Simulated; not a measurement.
# Relaxation around Pt on the Ba site in BaO

Pt on the Ba site in BaO, a crystal with space group Fm3̄m: charge state +1, in a supercell of 54 atoms whose total spin moment was set to 1 μB. The atoms were relaxed with r²SCAN.

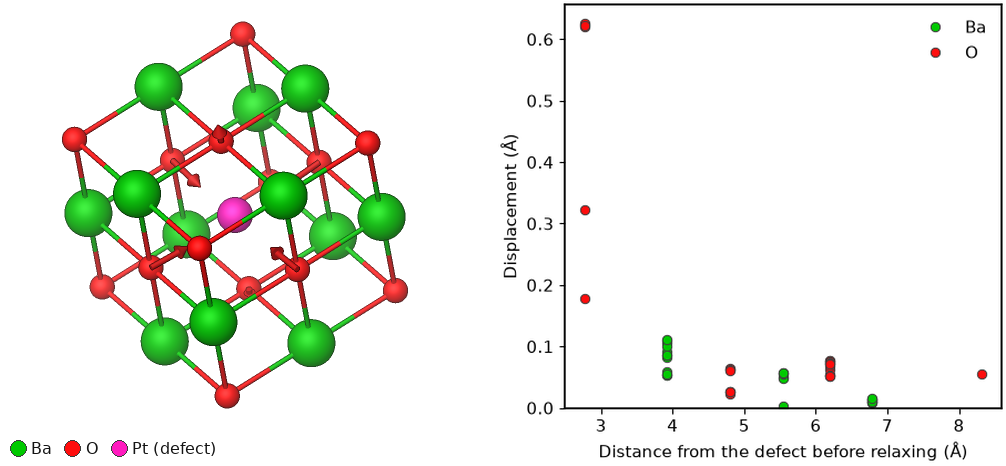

Left: the surroundings of the defect before relaxing, with arrows 2 times as long as the displacements. Right: how far each other atom moves.

The nearest neighbours of the Pt atom are six O. Some of them move toward it and others away: O from 2.77 Å to 2.15–3.21 Å. Pt itself leaves the site's centre by 0.12 Å. The largest displacement of another atom is 0.63 Å; beyond 5.9 Å, half the shortest distance between a defect and its periodic image, no atom moves by more than 0.08 Å.

Measured cost: 6.3 min on 4 threads of Intel Xeon 6975P-C (Granite Rapids), shared host (relaxation of atoms, r2SCAN, spin-polarised, Ba26PtO27, 54 atoms, charge +1, k-mesh 1×1×1, cutoff 500 eV).
